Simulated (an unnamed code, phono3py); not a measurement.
**Phonon transport in BaO (Fm-3m)**

How well does the lattice of BaO conduct heat?

What experiment has found for this phase:
- thermal conductivity 2.3 W/m/K near room temperature (given in “Combining the AFLOW GIBBS and Elastic Libraries to efficiently and robustly screen thermo-mechanical properties of solids”, 2017, arXiv:1611.05714)
- thermal conductivity 2.3 W/m/K near room temperature (given in “Predicting the lattice thermal conductivity of solids by solving the Boltzmann transport equation: AFLOW - AAPL an automated, accurate and efficient framework”, 2017, arXiv:1611.05481)

Method: DFT LDA, scalar-relativistic, plane waves, PAW, in the unnamed code.

The database entry behind the starting cell differs from later determinations by our own check (about 0.7 % short), so it need not match the best structure at ambient conditions.

## (1) The structure

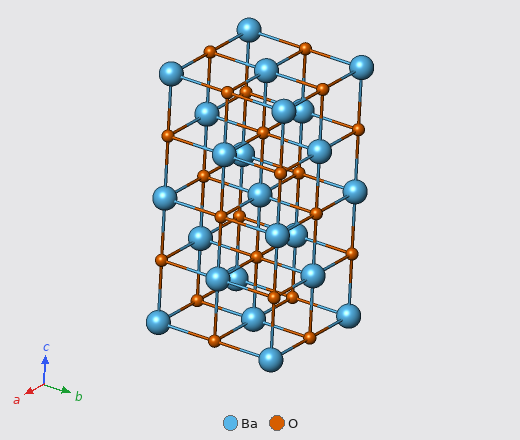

The cell as given, from a free direction (barium blue, oxygen orange). 1×1×2 cells are drawn. This picture shows the conventional cell, with its axes. Some periodic images of atoms are drawn too.

## (2) A first coarse run

Before spending time, one coarse run tells the gap and the pressure of the starting cell.

File input.yaml:

```yaml
crystal:
  lattice:
    - [0.0, 2.75, 2.75]
    - [2.75, 0.0, 2.75]
    - [2.75, 2.75, 0.0]
  atoms:
    - { symbol: Ba, position: [0.0, 0.0, 0.0] }
    - { symbol: O, position: [0.5, 0.5, 0.5] }
kpoints:
  mp_grid: { grid: [6, 6, 6] }
hamiltonian:
  xc: lda
scf:
  occupations: { method: gaussian, width: 0.1 }
output:
  forces: true
  stress: true
  eigenvalues: true
```

Started as:

```bash
$ dft run input.yaml --threads 16 --pin off --max-ram 30720MiB --backend cpu --events-out ev --progress --plain --runs-dir out
```

Numbers of over 12 decimals in the logs are rounded to 6 here.

What it wrote:

```text
Engine: dft, aarch64-unknown-linux-gnu
Pseudopotentials: kind: paw
Pseudopotential: Ba, paw, valence charge 10, recommended cutoff 420 eV (normal), Ba.paw
Pseudopotential: O, paw, valence charge 6, recommended cutoff 420 eV (normal), O.paw
Functional definition: SPW92
  exchange = slater_x
  correlation = pw_c
Crystal: 2 atoms, lattice volume = 41.594 Å³
Basis set: ecut = 420 eV, 869 PW (Γ)
Bands: 12, of which v1, the nominal top of the filled ones, is band 8 counted from 1 (7 counted from 0)
Symmetry: 48 space group operations
Space group: Fm-3m (ITA 225), of the structure as read, at distance tolerance 3.5e-5 Å
k-points: 16 of 216
Non-local potential: Ba, projectors of the file, l = 0: 3, l = 1: 2, l = 2: 2, l = 3: 2
Non-local potential: O, projectors of the file, l = 0: 2, l = 1: 2, l = 2: 1
PAW form: soft (Blöchl's): semilocal exchange-correlation on the pseudo side does not see the compensation charge
PAW frozen core: Ba, regenerated for the run's functional, and the local potential with it (the file was generated under x = pbe(κ = 0.804, μ = 0.219515), c = pbe(β = 0.066725))
PAW frozen core: O, regenerated for the run's functional, and the local potential with it (the file was generated under x = pbe(κ = 0.804, μ = 0.219515), c = pbe(β = 0.066725))
PAW one-centre angular grid: Ba, 194 points (default); XC on 64 Gauss nodes
PAW one-centre angular grid: O, 110 points (default); XC on 64 Gauss nodes
Initial density: superposition of atomic densities (neutral atoms: chi_scale 0, normalization atom), corrected by the library's trained network
Initial wavefunctions: pseudopotential atomic-orbital guess
Functional: x = slater, c = lda
SCF iter   1: F=—  HF=-6337.609120 eV  |F-HF|=—  |Δ(HF+E_count)|=         —  Δρ=1.44e-2  dr2=9.47e-2  ethr=1.77e-3  ⟨swp⟩=7.6  Hψ=1506  notcnv=0
preconditioner: auto → none  [insulator: Δε(μ)=1.575 eV  Ē_g=13.089 eV  σ=0.100 eV  W_gap=1.00  n_scr=14 (ndim 8)  ℏωp=21.5 eV  f_vac=0.000  D(μ)=0.00/eV (n_scr^D=0)  ε∞_Penn≈3.7]
SCF iter   2: F=—  HF=-6337.588525 eV  |F-HF|=—  |Δ(HF+E_count)|=   2.06e-2  Δρ=3.08e-3  dr2=4.63e-3  ethr=5.92e-4  ⟨swp⟩=2.4  Hψ=408  notcnv=0
SCF iter   3: F=—  HF=-6337.587663 eV  |F-HF|=—  |Δ(HF+E_count)|=   8.63e-4  Δρ=7.92e-4  dr2=9.85e-5  ethr=2.89e-5  ⟨swp⟩=2.0  Hψ=229  notcnv=0
SCF iter   4: F=—  HF=-6337.587639 eV  |F-HF|=—  |Δ(HF+E_count)|=   2.34e-5  Δρ=1.69e-4  dr2=1.09e-5  ethr=6.16e-7  ⟨swp⟩=2.0  Hψ=245  notcnv=0
iter 5 did not close the SCF: its close was put off for the readings that it lacked (scf_convergence_deferred on its scf_iter line)
SCF iter   5: F=-6337.587637 eV  HF=-6337.587637 eV  |F-HF|=1.74e-8  |Δ(HF+E_count)|=   2.21e-6  Δρ=1.04e-5  dr2=2.81e-8  ethr=6.84e-8  ⟨swp⟩=2.0  Hψ=264  notcnv=0
SCF iter   6: F=-6337.587637 eV  HF=-6337.587637 eV  |F-HF|=9.99e-9  |Δ(HF+E_count)|=   1.12e-9  Δρ=5.15e-6  dr2=1.13e-8  ethr=1.76e-10  ⟨swp⟩=3.6  Hψ=963  notcnv=0
SCF 1 converged in 6 iterations: F = -6337.587637 eV  dr2 = 1.13e-8
  greatest PAW one-centre occupation: 0.956 electrons in one spin orbital (limit 2), on the Ba atom at site 0 (counted from 0), in its partial waves of l = 0
SCF converged after 6 iterations
Free energy (F): -6337.587637 eV
Harris-Foulkes:  -6337.587637 eV  (|F-HF|=9.99e-9)
Internal energy: -6337.587637 eV  (E = F + TS)
E sigma→0 (E₀):  -6337.587637 eV
Fermi energy:    9.400663 eV
--- Per-component energies (eV) ---
  E_band       = -15.473321
  E_kinetic    = 343.881365
  E_local      = -554.709132  (includes V_loc(G=0)·N_el)
  E_nonlocal   = 110.042551
  E_hartree    = 195.755656
  E_xc         = -241.179270
  E_vxc        = -231.392898  (∫ρ·V_xc dr)
  E_paw        = -5204.325703  (= ΣΔE_a)
  E_vpaw       = -74.806701  (= ΣTr[D̂ρ^β])
  E_aug_tail   = 0.002448  (compensation charges beyond the density's cutoff)
  E_ewald      = -987.434990
  E_core_change = 0.379437  (= ΣΔE_core)
  E_smearing   = -0.000000  (= −TS)
  E_closure    = 0.000000  (closes the sum)
  Σ components = -6337.587637   (vs F -6337.587637, Δ=0.00e0)
--- Forces (eV/Å), atoms counted from 1 ---
  atom   1  Ba     0.00000000    -0.00000000    -0.00000000
  atom   2  O      0.00000000    -0.00000000    -0.00000000
  max |Σ_I F_I| component: 3.48e-29 eV/Å
--- Stress (GPa, compression-positive) ---
       -2.866977      -0.000000       0.000000
        0.000000      -2.866977       0.000000
       -0.000000       0.000000      -2.866977
  P = ⅓ Tr σ = -2.8670 GPa (-28.670 kbar)
--- Band table (eV; the first three rows and the last of 16) ---
  k-point 0: bands = [... 4 lower, -1.6661, 7.9576, 7.9576, 7.9576, 11.9328, 13.1557, 13.1557, 13.1557]
  k-point 1: bands = [... 4 lower, -1.6991, 7.4282, 7.6471, 7.6471, 12.7356, 13.1369, 13.6307, 13.6307]
  k-point 2: bands = [... 4 lower, -1.7629, 6.6589, 7.1163, 7.1163, 12.9497, 14.8312, 14.8312, 15.1498]
  k-point 15: bands = [... 4 lower, -1.8767, 7.2945, 8.1854, 8.3532, 11.5864, 14.4357, 15.2944, 17.7579]
```

Elapsed: 0.49 s, on 16 threads of Arm Neoverse N1, shared host; peak memory 0.32 GiB.

The column dr2 measures how far the density is from self-consistency, as an energy; F and HF (Harris–Foulkes) agree once it is small.

This step gave:

| Quantity | Value |
| --- | --- |
| pressure | -2.867 GPa |
| gap on the k-mesh | 1.827 eV |
| volume per atom | 20.80 Å³ |

The start is under -2.9 GPa at this level and looks like an insulator or semiconductor on this mesh.

## (3) Finding the static equilibrium

Phonons are second derivatives about a minimum, so cell and atoms are relaxed first, inside the symmetry of the start.

input.yaml, the sections that differ from step 2:

```yaml
kpoints:
  mp_grid: { grid: [8, 8, 8] }
scf:
  occupations: { method: gaussian, width: 0.02 }
output:
  forces: true
  stress: true
  eigenvalues: true
  write_density: true
  write_potential: true
  elf: true
  volumetric_format: npy
relax:
  adjacent_minimum: "off"
  f_tol: 0.005
  max_steps: 80
  cell: { stress_tol: 0.05 }
# crystal, hamiltonian: as in step 2
```

What it wrote:

```text
[...]
Crystal: 2 atoms, lattice volume = 41.594 Å³
Basis set: ecut = 420 eV, 869 PW (Γ)
Bands: 12, of which v1, the nominal top of the filled ones, is band 8 counted from 1 (7 counted from 0)
Symmetry: 48 space group operations
[...]
k-points: 29 of 512
[...]
SCF iter   1: F=—  HF=-6337.609394 eV  |F-HF|=—  |Δ(HF+E_count)|=         —  Δρ=1.46e-2  dr2=9.67e-2  ethr=1.77e-3  ⟨swp⟩=8.8  Hψ=2938  notcnv=0
[...]
SCF iter   6: F=-6337.587885 eV  HF=-6337.587885 eV  |F-HF|=9.86e-9  |Δ(HF+E_count)|=   2.56e-8  Δρ=5.02e-6  dr2=1.10e-8  ethr=6.25e-10  ⟨swp⟩=8.4  Hψ=2203  notcnv=0
SCF 1 converged in 6 iterations: F = -6337.587885 eV  dr2 = 1.10e-8
[...]
relax step   1: F+E_penalty+E_count = -6337.58788527 eV  Δ(F+E_penalty+E_count) = +0.000e0 eV  max|allowed force component| = 1.390e-29 eV/Å  Δτ_max = 0.0000 Å  P = -2.868 GPa  Ω = 41.594 Å³  (6 SCF iters, dr2 threshold 1.00e-7 eV, accepted)
Crystal: 2 atoms, lattice volume = 37.250 Å³
Basis set: ecut = 420 eV, 725 PW (Γ)
[...]
iter 1 solved again at ethr=4.50e-5 eV; its pass at ethr=3.10e-3 eV (dr2=7.20e-3 eV) is discarded
[...]
SCF iter   6: F=-6337.545407 eV  HF=-6337.545407 eV  |F-HF|=6.37e-12  |Δ(HF+E_count)|=  1.44e-10  Δρ=1.89e-7  dr2=5.06e-12  ethr=6.60e-12  ⟨swp⟩=5.7  Hψ=1808  notcnv=0
SCF 2 converged in 6 iterations: F = -6337.545407 eV  dr2 = 5.06e-12
[...]
relax step   2: F+E_penalty+E_count = -6337.54540658 eV  Δ(F+E_penalty+E_count) = +4.248e-2 eV  max|allowed force component| = 9.351e-30 eV/Å  Δτ_max = 0.0000 Å  P = +7.859 GPa  Ω = 37.250 Å³  energy of the carried Pulay correction = +1.145e-2 eV  (6 SCF iters, dr2 threshold 2.00e-7 eV, rejected (line search))
Crystal: 2 atoms, lattice volume = 40.336 Å³
Basis set: ecut = 420 eV, 749 PW (Γ)
[...]
SCF iter   7: F=-6337.604002 eV  HF=-6337.604002 eV  |F-HF|=9.09e-13  |Δ(HF+E_count)|=  1.82e-12  Δρ=4.93e-8  dr2=7.96e-13  ethr=1.00e-12  ⟨swp⟩=5.5  Hψ=1390  notcnv=0
SCF 3 converged in 7 iterations: F = -6337.604002 eV  dr2 = 7.96e-13
relax step   3: F+E_penalty+E_count = -6337.60400195 eV  Δ(F+E_penalty+E_count) = -1.612e-2 eV  max|allowed force component| = 2.616e-29 eV/Å  Δτ_max = 0.0000 Å  P = -0.360 GPa  Ω = 40.336 Å³  energy of the carried Pulay correction = +3.189e-3 eV  (7 SCF iters, accepted)
[...]
relax step   4: F+E_penalty+E_count = -6337.60463621 eV  Δ(F+E_penalty+E_count) = -6.343e-4 eV  max|allowed force component| = 8.710e-30 eV/Å  Δτ_max = 0.0000 Å  P = +0.021 GPa  Ω = 40.162 Å³  energy of the carried Pulay correction = +3.639e-3 eV  (6 SCF iters, dr2 threshold 2.00e-7 eV, accepted)
[...]
relax step   5: F+E_penalty+E_count = -6337.60146194 eV  Δ(F+E_penalty+E_count) = +3.174e-3 eV  max|allowed force component| = 6.442e-30 eV/Å  Δτ_max = 0.0000 Å  P = -0.108 GPa  Ω = 40.162 Å³  stress off target by 1.08e-1 GPa  SCF on the basis re-selected at this cell (its energy is not comparable with the rows above)  (6 SCF iters)
[...]
relax step   6: F+E_penalty+E_count = -6337.60160236 eV  Δ(F+E_penalty+E_count) = -1.404e-4 eV  max|allowed force component| = 8.579e-30 eV/Å  Δτ_max = 0.0000 Å  P = -0.004 GPa  Ω = 40.115 Å³  energy of the carried Pulay correction = +1.237e-4 eV  (6 SCF iters, accepted)
[...]
SCF iter   8: F=-6337.601580 eV  HF=-6337.601580 eV  |F-HF|=2.73e-12  |Δ(HF+E_count)|=  1.82e-12  Δρ=1.05e-8  dr2=4.42e-14  ethr=1.00e-12  ⟨swp⟩=3.1  Hψ=1267  notcnv=0
SCF 7 converged in 8 iterations: F = -6337.601580 eV  dr2 = 4.42e-14
relax step   7: F+E_penalty+E_count = -6337.60157951 eV  Δ(F+E_penalty+E_count) = +2.284e-5 eV  max|allowed force component| = 4.898e-30 eV/Å  Δτ_max = 0.0000 Å  P = -0.006 GPa  Ω = 40.115 Å³  stress off target by 6.46e-3 GPa  SCF on the basis re-selected at this cell (its energy is not comparable with the rows above)  (8 SCF iters)
[...]
SCF converged after 8 iterations
Free energy (F): -6337.601580 eV
[...]
Internal energy: -6337.601580 eV  (E = F + TS)
E sigma→0 (E₀):  -6337.601580 eV
Fermi energy:    9.857302 eV
[...]
--- Stress (GPa, compression-positive) ---
       -0.006464      -0.000000      -0.000000
       -0.000000      -0.006464      -0.000000
       -0.000000      -0.000000      -0.006464
  P = ⅓ Tr σ = -0.0065 GPa (-0.065 kbar)
--- Band table (eV; the first three rows and the last of 29) ---
  k-point 0: bands = [... 4 lower, -1.0844, 8.3717, 8.3717, 8.3717, 12.6120, 13.6469, 13.6469, 13.6469]
  k-point 1: bands = [... 4 lower, -1.1050, 8.0343, 8.1710, 8.1710, 13.2287, 13.4451, 13.9282, 13.9282]
  k-point 2: bands = [... 4 lower, -1.1536, 7.4052, 7.7427, 7.7427, 13.2379, 14.7045, 14.7045, 14.8917]
  k-point 28: bands = [... 4 lower, -1.1424, 7.3782, 8.7447, 8.7447, 13.3937, 13.3937, 16.1633, 18.4343]
--- Relaxed structure (5 steps of the walk, 4 accepted, 2 SCFs on fresh bases) ---
  F+E_penalty+E_count = -6337.60157951 eV   max|allowed force component| = 4.898e-30 eV/Å   (the final SCF, on the basis selected at the relaxed cell)
  cell:  # Å, volume = 40.1147 Å³
    - [0, 2.717009, 2.717009]
    - [2.717009, 0, 2.717009]
    - [2.717009, 2.717009, 0]
  atoms:
    - { symbol: Ba, position: [0, 0, 0] }
    - { symbol: O, position: [0.5, 0.5, 0.5] }
```

Run time: 2.9 s. Hardware: 16 threads; peak memory 0.38 GiB; 21 s of CPU time.

The steps of the relaxation:

| step | energy less that of the first step (eV) | largest force component (eV/Å) | pressure (GPa) | volume (Å³) |
| --- | --- | --- | --- | --- |
| 1 | 0.0000 | 0.0000 | -2.87 | 41.59 |
| 2 | 0.0425 | 0.0000 | 7.86 | 37.25 |
| 3 | -0.0161 | 0.0000 | -0.36 | 40.34 |
| 4 | -0.0168 | 0.0000 | 0.02 | 40.16 |
| 5* | -0.0136 | 0.0000 | -0.11 | 40.16 |
| 6 | -0.0137 | 0.0000 | 0.00 | 40.11 |
| 7* | -0.0137 | 0.0000 | -0.01 | 40.11 |

Relaxation steps marked * repeat the geometry before them on a plane-wave basis chosen anew for their cell, so energy and pressure can jump there. Relaxation step 2 was tried and not accepted.

The run keeps the 48 symmetry operations that it works with, so distortions that break them were not tested.

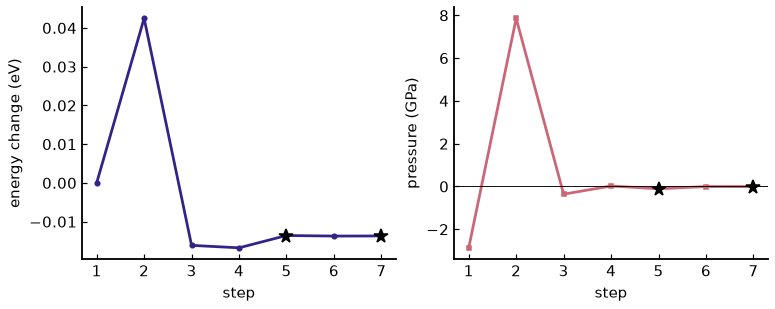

Energy and pressure along the relaxation. Stars mark steps on a basis chosen anew.

```csv
"conventional cell, symmetrised",before,after,change
a (Å),5.500,5.434,-1.2 %
b (Å),5.500,5.434,-1.2 %
c (Å),5.500,5.434,-1.2 %
volume (Å³/atom),20.80,20.06,-3.6 %
```

The relaxed structure:

```
Ba O
1.0
     0.00000    2.71701    2.71701
     2.71701    0.00000    2.71701
     2.71701    2.71701    0.00000
Ba O
1 1
Direct
  0.00000 0.00000 0.00000
  0.50000 0.50000 0.50000
```

This step gave:

```yaml
pressure: -0.006464 GPa
gap_on_the_k_mesh: 1.685 eV
volume_per_atom: 20.06 Å³
```

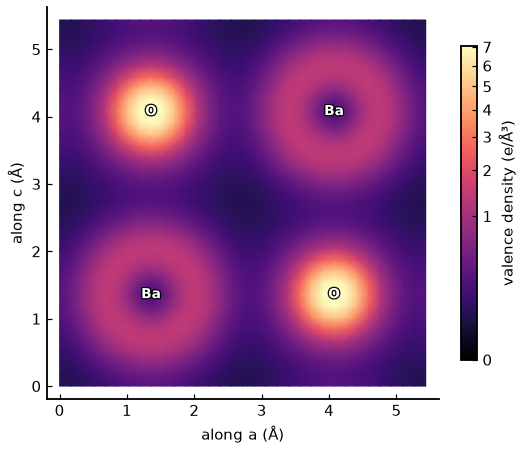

Valence density in the ac plane of the conventional cell at fractional y = 0.000, with atoms of Ba and O within 0.2 Å of it. It is the smooth field of the valence electrons, not physical close to the nuclei. The map starts off the cell's origin, so that atoms lie inside it. The colour scale is stretched toward low values.

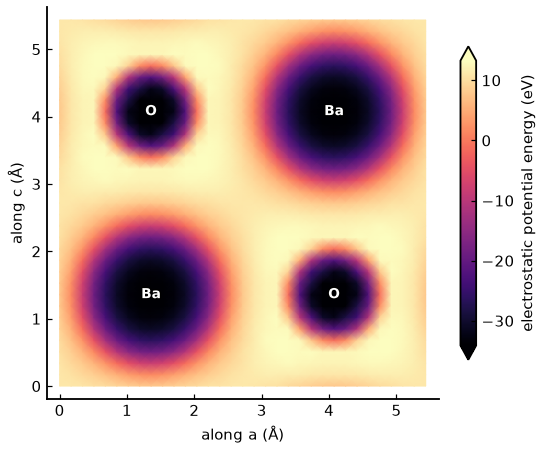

Electrostatic potential energy in the ac plane of the conventional cell at fractional y = 0.000, with atoms of Ba and O within 0.2 Å of it. With pseudopotentials it is smooth inside the atoms' cores, unlike the true potential. The map starts off the cell's origin, so that atoms lie inside it.

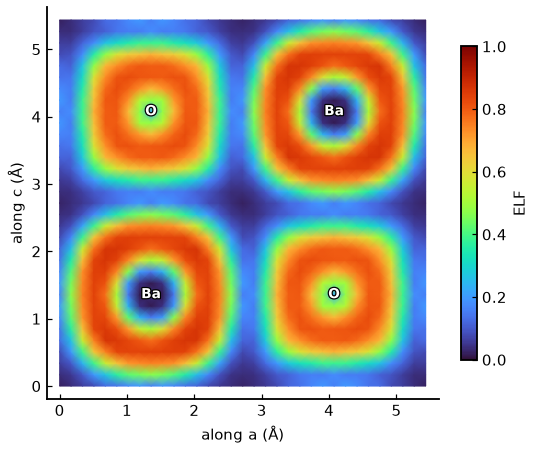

ELF in the ac plane of the conventional cell at fractional y = 0.000, with atoms of Ba and O within 0.2 Å of it. It is the smooth field of the valence electrons, not physical close to the nuclei. The map starts off the cell's origin, so that atoms lie inside it.

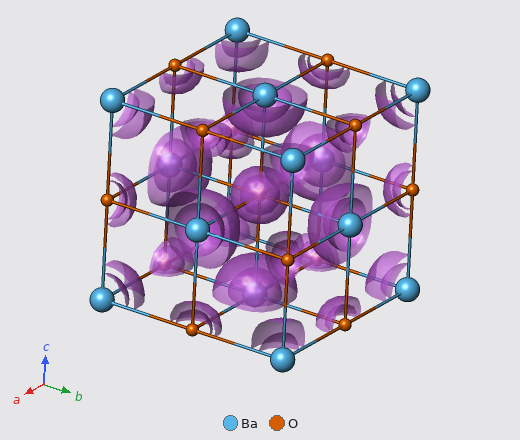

Surface of ELF = 0.8.

The relaxation ends with a pressure of -0.01 GPa.

## (4) Relaxing to small residual forces and stress

The thresholds are tightened for a last relaxation ahead of the phonons, and where mesh or smearing change with them the cell follows.

File input.yaml:

```yaml
crystal:
  lattice:
    - [0.0, 2.7170090066, 2.7170090066]
    - [2.7170090066, 0.0, 2.7170090066]
    - [2.7170090066, 2.7170090066, 0.0]
  atoms:
    - { symbol: Ba, position: [0.0, 0.0, 0.0] }
    - { symbol: O, position: [0.5, 0.5, 0.5] }
kpoints:
  mp_grid: { grid: [9, 9, 9] }
hamiltonian:
  xc: lda
scf:
  occupations: { method: fixed }
output:
  forces: true
  stress: true
  eigenvalues: true
relax:
  adjacent_minimum: "off"
  f_tol: 0.001
  max_steps: 60
  cell: { stress_tol: 0.01 }
```

What it wrote:

```text
[...]
Crystal: 2 atoms, lattice volume = 40.115 Å³
Basis set: ecut = 420 eV, 749 PW (Γ)
Bands: 12, of which v1, the nominal top of the filled ones, is band 8 counted from 1 (7 counted from 0)
Symmetry: 48 space group operations
[...]
k-points: 35 of 729
[...]
k-point 34: bands = [... 4 lower, -1.1641, 7.3916, 8.6161, 8.6924, 12.9381, 13.9963, 16.2477, 18.2098]
--- Relaxed structure (1 steps of the walk, 1 accepted, 1 SCFs on fresh bases) ---
[...]
cell:  # Å, volume = 40.1147 Å³
    - [0.0, 2.7170090066, 2.7170090066]
    - [2.7170090066, 0.0, 2.7170090066]
    - [2.7170090066, 2.7170090066, 0.0]
  atoms:
    - { symbol: Ba, position: [0.0, 0.0, 0.0] }
    - { symbol: O, position: [0.5, 0.5, 0.5] }
[key lines of the parts left out:]
SCF converged after 7 iterations
Free energy (F): -6337.601581 eV
Fermi energy:    8.977085 eV
P = ⅓ Tr σ = -0.0066 GPa (-0.066 kbar)
```

Elapsed: 1 s, on 16 threads; peak memory 0.36 GiB; 6.8 s of CPU time.

Little changed from the start: no atom moved by 0.005 Å and no cell edge by 0.1 %.

Numbers from this step:

| Property | Result |
| --- | --- |
| pressure | -0.006598 GPa |
| gap on the k-mesh | 1.774 eV |

The residual pressure is -0.0066 GPa, small enough for phonons.

[end of part 1 of 3]

[Logs are printed without paths, hosts, clocks, repeated set-up lines and the standing remarks that a program may print on its own settings, such as how far it seeks lower states.]

[Hosts, paths, dates, database ids (printed as entryN), source tags and the programs' standing remarks are cut or masked in the printed files.]

[A step with changed settings may run another functional than the one named; its input shows which.]
